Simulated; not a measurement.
**The vacancy V_O in AcClO (P4/nmm) at charge +1**

Wanted: the geometry of V_O at charge +1 in AcClO (P4/nmm), and the states that it brings. We take a cell of 48 host atoms with 1 O taken out.

Method: plane-wave PAW DFT, PBEsol and HSE06; relaxation and single points of a defect supercell at fixed charge in a uniform background.

## (1) The structure

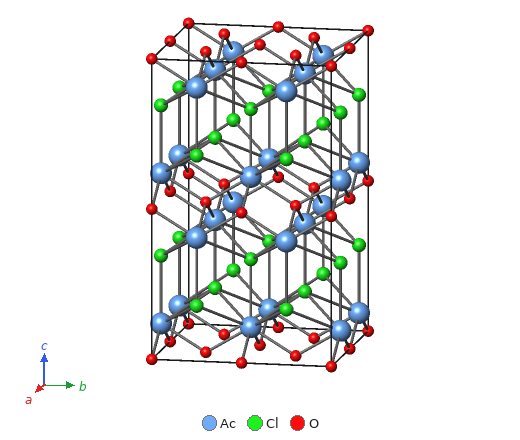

Start, viewed slightly off an axis; actinium blue, chlorine green, oxygen red. Some periodic images of atoms are drawn too.

The cell holds 47 atoms: 16 Ac, 16 Cl and 15 O. Cell: a = 8.418 Å, b = 8.418 Å, c = 14.076 Å, α = 90.0°, β = 90.0°, γ = 90.0°. It derives from AcClO (space group P4/nmm). Nearest the centre at fractional (0.500, 0.500, 0.500): Ac25 at 2.45 Å, Ac37 at 2.45 Å, Ac44 at 2.45 Å, Ac20 at 2.45 Å, O36 at 2.98 Å, O47 at 2.98 Å, O12 at 2.98 Å, O24 at 2.98 Å. The cell carries charge +1.

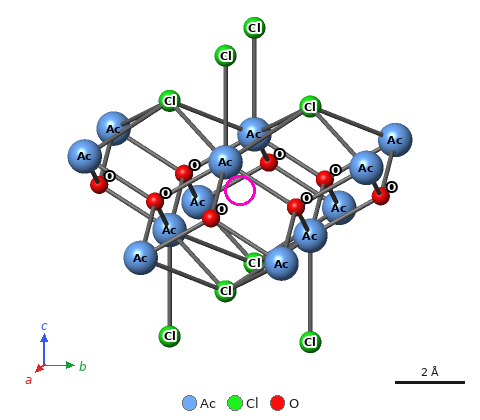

The atoms within 5 Å of the centre. A ring marks the centre wherever it is empty.

Structure file:

```xyz
47
Lattice="8.4178 0.0000 0.0000 0.0000 8.4178 0.0000 0.0000 0.0000 14.0759" Properties=species:S:1:pos:R:3 pbc="T T T"
Ac    0.0000    2.1044    5.7742
Ac    2.1044    0.0000    1.2638
Cl    2.1044    0.0000    4.4442
Cl    0.0000    2.1044    2.5938
O     0.0000    0.0000    0.0000
O     2.1044    2.1044    0.0000
Ac    0.0000    2.1044   12.8121
Ac    2.1044    0.0000    8.3017
Cl    2.1044    0.0000   11.4822
Cl    0.0000    2.1044    9.6317
O     0.0000    0.0000    7.0380
O     2.1044    2.1044    7.0380
Ac    0.0000    6.3133    5.7742
Ac    2.1044    4.2089    1.2638
Cl    2.1044    4.2089    4.4442
Cl    0.0000    6.3133    2.5938
O     0.0000    4.2089    0.0000
O     2.1044    6.3133    0.0000
Ac    0.0000    6.3133   12.8121
Ac    2.1044    4.2089    8.3017
Cl    2.1044    4.2089   11.4822
Cl    0.0000    6.3133    9.6317
O     0.0000    4.2089    7.0380
O     2.1044    6.3133    7.0380
Ac    4.2089    2.1044    5.7742
Ac    6.3133    0.0000    1.2638
Cl    6.3133    0.0000    4.4442
Cl    4.2089    2.1044    2.5938
O     4.2089    0.0000    0.0000
O     6.3133    2.1044    0.0000
Ac    4.2089    2.1044   12.8121
Ac    6.3133    0.0000    8.3017
Cl    6.3133    0.0000   11.4822
Cl    4.2089    2.1044    9.6317
O     4.2089    0.0000    7.0380
O     6.3133    2.1044    7.0380
Ac    4.2089    6.3133    5.7742
Ac    6.3133    4.2089    1.2638
Cl    6.3133    4.2089    4.4442
Cl    4.2089    6.3133    2.5938
O     4.2089    4.2089    0.0000
O     6.3133    6.3133    0.0000
Ac    4.2089    6.3133   12.8121
Ac    6.3133    4.2089    8.3017
Cl    6.3133    4.2089   11.4822
Cl    4.2089    6.3133    9.6317
O     6.3133    6.3133    7.0380
```

Known beforehand: the electronic dielectric constant, (4.22, 4.22, 4.09), and the static one, (15.22, 15.22, 10.58), computed on the host (DFPT, PBEsol).

The cell's shortest repeat is 8.4 Å.

The run is spin-polarised, with the moment locked to 1 μB.

## (2) Relaxing the atoms, PBEsol

Each atom starts 0.05 Å or so off its site in a random direction: a symmetric start keeps its symmetry, and would miss off-centre moves and Jahn–Teller distortions. Forces are taken at one point at (¼, ¼, ¼). The cell holds 1 electron fewer than the neutral one, with a uniform background that keeps it neutral on the whole. The electron count is odd, so at least one spin is unpaired; this run locks the moment at 1 μB.

qp1_M1.relax/input.yaml

```yaml
crystal:
  lattice:
    - [4.20889852, 0.0, 0.0]
    - [0.0, 4.20889852, 0.0]
    - [0.0, 0.0, 7.03795424]
  atoms:
    - { symbol: Ac, position: [0.0, 0.5, 0.820434] }
    - { symbol: Ac, position: [0.5, 0.0, 0.179566] }
    - { symbol: Cl, position: [0.5, 0.0, 0.631462] }
    - { symbol: Cl, position: [0.0, 0.5, 0.368538] }
    - { symbol: O, position: [0.0, 0.0, 0.0] }
    - { symbol: O, position: [0.5, 0.5, 0.0] }
  supercell: [2, 2, 2]
  defects: [{ vacancy: 46 }]
total_charge: 1
basis:
  ecutwfc: 420
  xc_grid: 2
hamiltonian:
  xc: pbesol
  pseudopotentials:
    kind: paw
    paw: { Cl: "soft_1/Cl.paw", O: "soft_1/O.paw" }
    xc_functional: pbe
kpoints:
  mp_grid: { grid: [1, 1, 1], shift: [0.25, 0.25, 0.25] }
magnetization:
  spin_polarized: true
  initial_magnetization: 1
  spin_locking: { lock_magnetization: hard }
scf:
  occupations: { method: fixed }
  max_iter: 80
output:
  forces: true
  charged_corrections:
    epsilon: [4.22, 4.22, 4.09]
    static_epsilon: [15.22, 15.22, 10.58]
    defect_position: [0.5, 0.5, 0.5]
relax:
  f_tol: 0.02
  max_steps: 60
  random_displacement: { amplitude: 0.05, seed: 857 }
checkpoint:
  write: "../qp1_M1.relax.run"
  compress: false
  write_wavefunctions: true
  write_every: 100000
```

Run with:

```sh
$ dft run input.yaml --threads 4 --pin off --max-ram 17899MiB --backend cpu --events-out ev --progress --plain --runs-dir out
```

Numbers of over 12 decimals in the logs are rounded to 6 here.

Output:

```text
[... repeated set-up lines and file paths are left out, and long positions are rounded to six places ...]
Warning: basis.ecutwfc = 420 eV is below the records' recommended 590 eV, and the density's cutoff is lower with it unless basis.ecutrho_ratio is high enough to keep the records' density cutoff: compare with a run at a higher cutoff
Engine: dft, aarch64-unknown-linux-gnu
Pseudopotentials: kind: paw
Pseudopotential: Ac, paw, valence charge 21, recommended cutoff 590 eV (normal), Ac.paw
Pseudopotential: Cl, paw, valence charge 7, recommended cutoff 420 eV (normal), soft_1/Cl.paw
Pseudopotential: O, paw, valence charge 6, recommended cutoff 420 eV (normal), soft_1/O.paw
Functional definition: PBEsol
  exchange = pbesol_x
  correlation = pbesol_c
Crystal: 47 atoms, lattice volume = 997.409 Å³
Basis set: ecut = 420 eV, 19475 PW (Γ), exchange–correlation on 128×128×216 points (8 copies of the dense FFT grid, shifted against one another)
Bands: 323, of which v1, the nominal top of the filled ones, is band 269 counted from 1 (268 counted from 0)
Symmetry: 1 space group operations
k-points: 1
Non-local potential: Ac, projectors of the file, l = 0: 3, l = 1: 3, l = 2: 3, l = 3: 3
Non-local potential: Cl, projectors of the file, l = 0: 2, l = 1: 2, l = 2: 1
Non-local potential: O, projectors of the file, l = 0: 2, l = 1: 2, l = 2: 1
PAW form: soft (Blöchl's): semilocal exchange-correlation on the pseudo side does not see the compensation charge
PAW frozen core: Ac, regenerated for the run's functional, and the local potential with it (the file was generated under x = pbe(κ = 0.804, μ = 0.219515), c = pbe(β = 0.066725))
PAW frozen core: Cl, regenerated for the run's functional, and the local potential with it (the file was generated under x = pbe(κ = 0.804, μ = 0.219515), c = pbe(β = 0.066725))
PAW frozen core: O, regenerated for the run's functional, and the local potential with it (the file was generated under x = pbe(κ = 0.804, μ = 0.219515), c = pbe(β = 0.066725))
PAW one-centre angular grid: Ac, 590 points (default); XC on 64 Gauss nodes
PAW one-centre angular grid: Cl, 110 points (default); XC on 64 Gauss nodes
PAW one-centre angular grid: O, 110 points (default); XC on 64 Gauss nodes
Initial density: superposition of atomic densities (chi_scale 0.1, normalization cell, long waves kept (reshape's long-wave potential 0.47 eV rms))
Starting moments: Σ|m| = 1 μB on 47 of 47 sites
Initial wavefunctions: pseudopotential atomic-orbital guess
Functional: x = pbesol(κ = 0.804, μ = 0.123457), c = pbesol(β = 0.046)
SCF iter   1: F=—  HF=-279287.906800 eV  |F-HF|=—  |Δ(HF+E_count)|=         —  Δρ=4.00e-2 (↑3.86e-2 ↓4.00e-2)  dr2=1.86e2  dr2_m=3.09e-2  M=1.000 μB ∫|m|=1.049 μB  β_m=0.30  ethr=3.10e-3  ⟨swp⟩=7.0  Hψ=2002  notcnv=0  defer=104
preconditioner: auto → Resta (q_TF=auto, 2.461 Å⁻¹)  ε∞=4.1  [insulator: Δε(μ)=0.176 eV  Ē_g=12.444 eV  n_scr=262 (ndim 8)  ℏωp=21.8 eV  f_vac=0.007  ε∞_Penn≈4.1]
spin=Collinear: Resta preconditioning applied to the charge; magnetization (m = ρ↑ − ρ↓) channel mixes plain (no charge-response kernel on spin).
SCF iter   2: F=—  HF=-279256.125819 eV  |F-HF|=—  |Δ(HF+E_count)|=    3.18e1  Δρ=2.02e-2 (↑2.02e-2 ↓2.01e-2)  dr2=4.68e1  dr2_m=6.40e-2  M=1.000 μB ∫|m|=1.068 μB  β_m=0.43  ethr=3.10e-3  ⟨swp⟩=5.0  Hψ=1069  notcnv=0  defer=102
SCF iter   3: F=—  HF=-279242.812225 eV  |F-HF|=—  |Δ(HF+E_count)|=    1.33e1  Δρ=8.63e-3 (↑8.63e-3 ↓8.60e-3)  dr2=7.76e0  dr2_m=9.65e-3  M=1.000 μB ∫|m|=1.080 μB  β_m=0.59  ethr=3.10e-3  ⟨swp⟩=4.5  Hψ=1096  notcnv=0  defer=103
SCF iter   4: F=—  HF=-279239.900899 eV  |F-HF|=—  |Δ(HF+E_count)|=    2.91e0  Δρ=3.25e-3 (↑3.25e-3 ↓3.17e-3)  dr2=6.04e-1  dr2_m=5.74e-4  M=1.000 μB ∫|m|=1.061 μB  β_m=0.73  ethr=1.45e-3  ⟨swp⟩=4.5  Hψ=853  notcnv=0  defer=104
SCF iter   5: F=—  HF=-279239.803104 eV  |F-HF|=—  |Δ(HF+E_count)|=   9.78e-2  Δρ=1.98e-3 (↑1.98e-3 ↓1.98e-3)  dr2=1.30e-1  dr2_m=1.02e-4  M=1.000 μB ∫|m|=1.042 μB  β_m=0.68  ethr=1.12e-4  ⟨swp⟩=5.5  Hψ=1049  notcnv=0  defer=105
SCF iter   6: F=—  HF=-279239.793740 eV  |F-HF|=—  |Δ(HF+E_count)|=   9.36e-3  Δρ=8.14e-4 (↑7.87e-4 ↓8.14e-4)  dr2=2.12e-2  dr2_m=2.80e-5  M=1.000 μB ∫|m|=1.041 μB  β_m=0.69  ethr=2.41e-5  ⟨swp⟩=3.0  Hψ=897  notcnv=0  defer=105
SCF iter   7: F=—  HF=-279239.796422 eV  |F-HF|=—  |Δ(HF+E_count)|=   2.68e-3  Δρ=1.57e-4 (↑1.55e-4 ↓1.57e-4)  dr2=1.04e-3  dr2_m=1.30e-6  M=1.000 μB ∫|m|=1.039 μB  β_m=0.81  ethr=3.94e-6  ⟨swp⟩=3.0  Hψ=897  notcnv=0  defer=105
SCF iter   8: F=—  HF=-279239.797264 eV  |F-HF|=—  |Δ(HF+E_count)|=   8.42e-4  Δρ=6.77e-5 (↑6.54e-5 ↓6.77e-5)  dr2=1.87e-4  dr2_m=4.76e-7  M=1.000 μB ∫|m|=1.039 μB  β_m=0.81  ethr=1.93e-7  ⟨swp⟩=2.0  Hψ=963  notcnv=0  defer=105
SCF iter   9: F=—  HF=-279239.797350 eV  |F-HF|=—  |Δ(HF+E_count)|=   8.58e-5  Δρ=4.71e-5 (↑4.65e-5 ↓4.71e-5)  dr2=7.62e-5  dr2_m=1.30e-7  M=1.000 μB ∫|m|=1.039 μB  β_m=0.72  ethr=3.47e-8  ⟨swp⟩=2.0  Hψ=884  notcnv=0  defer=105
SCF iter  10: F=-279239.797356 eV  HF=-279239.797355 eV  |F-HF|=1.00e-6  |Δ(HF+E_count)|=   5.03e-6  Δρ=6.61e-6 (↑6.02e-6 ↓6.61e-6)  dr2=2.17e-6  dr2_m=1.43e-8  M=1.000 μB ∫|m|=1.039 μB  ethr=1.86e-9  ⟨swp⟩=2.5  Hψ=1916  notcnv=0
SCF 1 converged in 10 iterations: F = -279239.797356 eV  dr2 = 2.17e-6
  greatest PAW one-centre occupation: 0.994 electrons in one spin orbital (limit 2), on the Ac atom at site 43 (counted from 0), in its partial waves of l = 2
relax step   1: F+E_penalty+E_count = -279239.79735567 eV  Δ(F+E_penalty+E_count) = +0.000e0 eV  max|allowed force component| = 1.426e0 eV/Å  Δτ_max = 0.0000 Å  (10 SCF iters, dr2 threshold 1.00e-5 eV, accepted)
[... the SCF cycles and remarks between the steps are left out from here to the last step ...]
relax step   2: F+E_penalty+E_count = -279240.54190462 eV  Δ(F+E_penalty+E_count) = -7.445e-1 eV  max|allowed force component| = 8.205e-1 eV/Å  Δτ_max = 0.1968 Å  (7 SCF iters, dr2 threshold 1.00e-4 eV, accepted)
relax step   3: F+E_penalty+E_count = -279240.81836178 eV  Δ(F+E_penalty+E_count) = -2.765e-1 eV  max|allowed force component| = 7.866e-2 eV/Å  Δτ_max = 0.1166 Å  (6 SCF iters, dr2 threshold 4.21e-5 eV, accepted)
SCF iter   1: F=—  HF=-279240.824372 eV  |F-HF|=—  |Δ(HF+E_count)|=         —  Δρ=3.43e-4 (↑3.43e-4 ↓3.35e-4)  dr2=3.65e-3  dr2_m=6.00e-6  M=1.000 μB ∫|m|=1.031 μB  β_m=0.30  ethr=5.18e-5  ⟨swp⟩=6.0  Hψ=1133  notcnv=0  defer=105
SCF iter   2: F=—  HF=-279240.824429 eV  |F-HF|=—  |Δ(HF+E_count)|=   5.68e-5  Δρ=2.43e-4 (↑2.43e-4 ↓2.37e-4)  dr2=1.68e-3  dr2_m=3.14e-6  M=1.000 μB ∫|m|=1.031 μB  β_m=0.62  ethr=6.80e-7  ⟨swp⟩=2.0  Hψ=925  notcnv=0  defer=105
SCF iter   3: F=—  HF=-279240.824239 eV  |F-HF|=—  |Δ(HF+E_count)|=   1.90e-4  Δρ=6.19e-5 (↑6.15e-5 ↓6.19e-5)  dr2=1.53e-4  dr2_m=9.60e-8  M=1.000 μB ∫|m|=1.031 μB  β_m=0.57  ethr=3.13e-7  ⟨swp⟩=2.5  Hψ=892  notcnv=0  defer=105
SCF iter   4: F=—  HF=-279240.824219 eV  |F-HF|=—  |Δ(HF+E_count)|=   2.01e-5  Δρ=2.48e-5 (↑2.43e-5 ↓2.48e-5)  dr2=3.02e-5  dr2_m=3.82e-8  M=1.000 μB ∫|m|=1.031 μB  β_m=0.78  ethr=2.84e-8  ⟨swp⟩=2.0  Hψ=893  notcnv=0  defer=104
SCF iter   5: F=—  HF=-279240.823967 eV  |F-HF|=—  |Δ(HF+E_count)|=   2.53e-4  Δρ=1.61e-5 (↑1.61e-5 ↓1.61e-5)  dr2=9.02e-6  dr2_m=2.25e-9  M=1.000 μB ∫|m|=1.031 μB  β_m=0.68  ethr=5.63e-9  ⟨swp⟩=2.0  Hψ=889  notcnv=0  defer=103
SCF iter   6: F=—  HF=-279240.823965 eV  |F-HF|=—  |Δ(HF+E_count)|=   1.61e-6  Δρ=4.35e-6 (↑4.34e-6 ↓4.35e-6)  dr2=7.23e-7  dr2_m=3.37e-10  M=1.000 μB ∫|m|=1.031 μB  β_m=0.84  ethr=1.68e-9  ⟨swp⟩=2.0  Hψ=889  notcnv=0  defer=103
SCF iter   7: F=—  HF=-279240.823965 eV  |F-HF|=—  |Δ(HF+E_count)|=   3.74e-8  Δρ=2.24e-6 (↑2.23e-6 ↓2.24e-6)  dr2=1.88e-7  dr2_m=1.42e-11  M=1.000 μB ∫|m|=1.031 μB  β_m=0.69  ethr=1.35e-10  ⟨swp⟩=2.0  Hψ=892  notcnv=0  defer=103
SCF iter   8: F=-279240.823965 eV  HF=-279240.823965 eV  |F-HF|=1.56e-8  |Δ(HF+E_count)|=   2.93e-8  Δρ=7.72e-7 (↑7.72e-7 ↓7.58e-7)  dr2=2.79e-8  dr2_m=7.59e-12  M=1.000 μB ∫|m|=1.031 μB  ethr=1.86e-11  ⟨swp⟩=4.0  Hψ=1639  notcnv=0
SCF 4 converged in 8 iterations: F = -279240.823965 eV  dr2 = 2.79e-8
relax step   4: F+E_penalty+E_count = -279240.82396486 eV  Δ(F+E_penalty+E_count) = -5.603e-3 eV  max|allowed force component| = 1.498e-2 eV/Å  Δτ_max = 0.0367 Å  (8 SCF iters, accepted)
NSCF: frozen V_eff on 1 k-points
the band table was solved once a step of the walk had ended and its energy, with any forces and stress, was formed, with the checks that follow a solve (3158 applications of the Hamiltonian). They found nothing against the state; [...]
SCF converged after 8 iterations
Stability checked in part: among states of this total moment the steps that led to this state did not find it unstable. No probe was made; neither looks for a lower state of another moment (fixed_total_moment; see scf.lower_state_search)
Magnetization: 1.0000 μB (269.0000 up, 268.0000 down)
Absolute magnetization: 1.0312 μB (∫|ρ↑−ρ↓|, with the PAW one-centre terms)
Spin contamination: 0.0017 ħ² per cell (⟨S²⟩ above its minimum at these occupations)
Per-site moments (μB) at R_I (Å): [(0.000606293, 1.014567), (3.237253870408252e-5, 1.011360), (0.00471284, 1.307335), [... 44 left out ...]
Free energy (F): -279240.823965 eV
Harris-Foulkes:  -279240.823965 eV  (|F-HF|=1.56e-8)
Internal energy: -279240.823965 eV  (E = F + TS)
E sigma→0 (E₀):  -279240.823965 eV
Fermi energy:    11.866853 (↑ 11.866853, ↓ 9.432745) eV
--- Per-component energies (eV) ---
  E_band       = -9662.867303
  E_kinetic    = 11362.274350
  E_local      = -66275.530491  (includes V_loc(G=0)·N_el)
  E_nonlocal   = 11455.925889
  E_hartree    = 24158.668376
  E_xc         = -12611.181447
  E_vxc        = -6835.590911  (∫ρ·V_xc dr)
  E_paw        = -196276.345645  (= ΣΔE_a)
  E_vpaw       = -7688.478390  (= ΣTr[D̂ρ^β])
  E_aug_tail   = 1.192859  (compensation charges beyond the density's cutoff)
  E_ewald      = -51061.417032
  E_core_change = 5.589176  (= ΣΔE_core)
  E_smearing   = -0.000000  (= −TS)
  E_closure    = 0.000000  (closes the sum)
  E_deformation_potential = 18.596001  (in the stress; not in F)
  Σ components = -279240.823965   (vs F -279240.823965, Δ=0.00e0)
--- Forces (eV/Å), atoms counted from 1 ---
  atom   1  Ac    -0.00188248    -0.00830713    -0.00596163
  atom   2  Ac    -0.00899653    -0.00046727    -0.00840510
  [... 9 atoms left out ...]
  atom  12  O      0.00683426     0.01004787    -0.00210572
  [... 2 atoms left out ...]
  atom  15  Cl     0.00525181     0.00040370     0.00376566
  [... 4 atoms left out ...]
  atom  20  Ac    -0.00121335    -0.00161902    -0.00069976
  [... 3 atoms left out ...]
  atom  24  O      0.00810202    -0.01041339    -0.00214225
  atom  25  Ac    -0.00130327    -0.00494743     0.01091490
  [... 10 atoms left out ...]
  atom  36  O     -0.00784243     0.00728657    -0.00227428
  atom  37  Ac     0.00320233     0.00473775     0.00927416
  [... 1 atom left out ...]
  atom  39  Cl    -0.00519058     0.00127241     0.00371860
  [... 4 atoms left out ...]
  atom  44  Ac     0.00716553    -0.00642085     0.00023620
  [... 2 atoms left out ...]
  atom  47  O     -0.00819634    -0.00818824    -0.00179921
  max |Σ_I F_I| component: 1.76e-5 eV/Å
--- Charged-cell corrections in eV (Makov–Payne, q = +1.000 e, ε = [15.220, 15.220, 10.580]) ---
  F (periodic)     = -279240.823965  (uncorrected; the corrections below are reported, never added to it)
  E_corr1          = +0.121323  (monopole, q²α_M/2ε̄L, of the cell on which ε is isotropic)
  F Makov-Payne    = -279240.702642  (F + E_corr1; no measured alignment; for a localised charge, not one spread in a band: unchecked)
  no potential alignment in this run, which stands beside a crystal: run the host's input off dft write-host-input, and read the two finished runs by dft place-levels (neither reads a slab, a wire or a sheet, whose cell leaves a vacuum)
--- Band table (eV) ---
  k-point 0 ↑: bands = ["-61.9283", "-61.9280", "-61.9277", "-61.9272", [... 315 left out ...] "16.5957", "16.6629", "16.6718", "16.7202"]
  k-point 0 ↓: bands = ["-61.9165", "-61.9162", "-61.9159", "-61.9154", [... 315 left out ...] "16.6089", "16.6833", "16.7006", "16.7330"]
--- Relaxed structure (4 steps of the walk, 4 accepted, 0 SCFs on fresh bases) ---
  F+E_penalty+E_count = -279240.82396486 eV   max|allowed force component| = 1.498e-2 eV/Å
  atoms:
    - { symbol: Ac, position: [0.000667, 0.251419, 0.410861] }
    - { symbol: Ac, position: [0.250634, 0.000373, 0.089650] }
    [... 9 atoms left out ...]
    - { symbol: O, position: [0.255658, 0.255617, 0.500367] }
    [... 2 atoms left out ...]
    - { symbol: Cl, position: [0.258896, 0.500440, 0.321131] }
    [... 4 atoms left out ...]
    - { symbol: Ac, position: [0.241456, 0.500624, 0.595030] }
    [... 3 atoms left out ...]
    - { symbol: O, position: [0.255535, 0.745297, 0.500341] }
    - { symbol: Ac, position: [0.500660, 0.241528, 0.405602] }
    [... 10 atoms left out ...]
    - { symbol: O, position: [0.745262, 0.255613, 0.500347] }
    - { symbol: Ac, position: [0.500134, 0.759325, 0.405593] }
    [... 1 atom left out ...]
    - { symbol: Cl, position: [0.741915, 0.500285, 0.321133] }
    [... 4 atoms left out ...]
    - { symbol: Ac, position: [0.759217, 0.500305, 0.595003] }
    [... 2 atoms left out ...]
    - { symbol: O, position: [0.745169, 0.745233, 0.500302] }
```

Run time: 2.8 min. Hardware: 4 threads of Arm Neoverse V1, shared host; peak memory 4.2 GiB; 11 min of CPU time.

Relaxation path:

```csv
step,energy less that of the first step (eV),largest force component (eV/Å)
1,0.0000,1.4259
2,-0.7445,0.8205
3,-1.0210,0.0787
4,-1.0266,0.0150
```

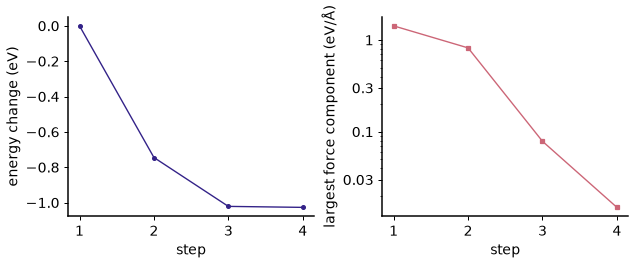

Energy and largest force along the relaxation.

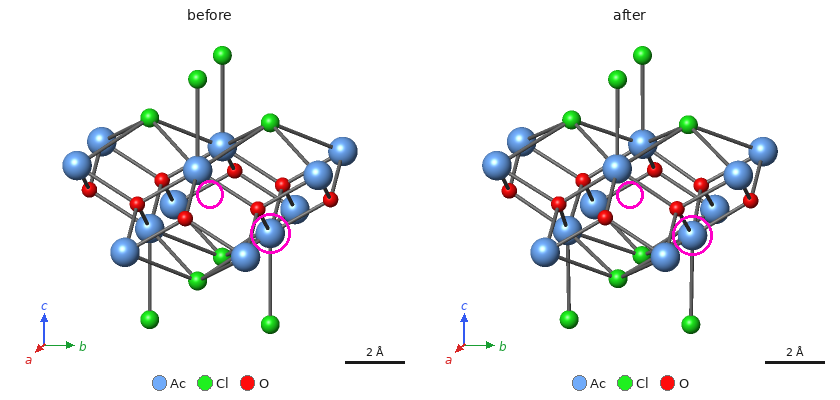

Before and after: the atoms that start within 5 Å of the centre. Ac37, which moves most, is ringed if it is among them. A ring with no atom in it marks the empty centre.

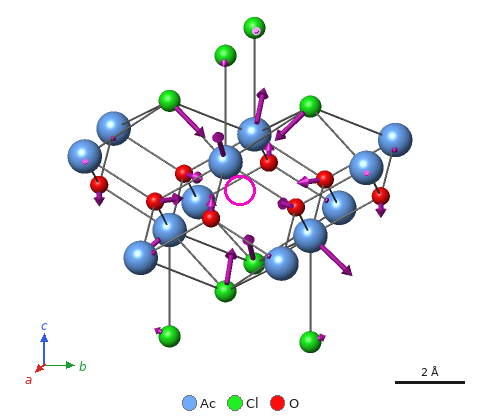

Displacements in the relaxation from the typed sites near the centre, exaggerated, the mean shift taken out; the longest in the cell stands for 0.10 Å. A ring marks the centre wherever it is empty.

The atoms that moved most (Å, from the sites as typed, ahead of the random displacement, the mean shift of all atoms taken out):

```csv
atom,dx,dy,dz,length
Ac37,-0.002,0.075,-0.070,0.103
Ac25,0.002,-0.075,-0.070,0.102
Ac20,-0.076,0.002,0.069,0.102
Cl39,-0.072,-0.001,0.071,0.101
Ac44,0.074,-0.001,0.068,0.101
Cl15,0.071,0.000,0.071,0.101
Cl46,0.000,-0.070,-0.070,0.099
Cl34,0.001,0.070,-0.069,0.099
```

The largest force component ends at 0.0150 eV/Å, within the tolerance of 0.02 eV/Å. The energy fell by 1.03 eV, counted from the randomly displaced start.

Neighbours of the ideal centre at the end:

```csv
atom,distance (Å)
Ac25,2.549
Ac20,2.555
Ac37,2.556
Ac44,2.559
O12,2.909
O36,2.915
O24,2.915
O47,2.919
```

(Part 1 of 2 ends here.)

[Logs are printed without paths, hosts, clocks, repeated set-up lines and the standing remarks that a program may print on its own settings, such as how far it seeks lower states.]

[Hosts, paths, dates, database ids (printed as entryN), source tags and the programs' standing remarks are cut or masked in the printed files.]

[A defect's name tells the site on which it was built; relaxed atoms can leave that site.]

[For some hosts the program warned that the k-mesh of the response run may be too coarse for force constants and the static dielectric constant; such warnings are not shown here.]
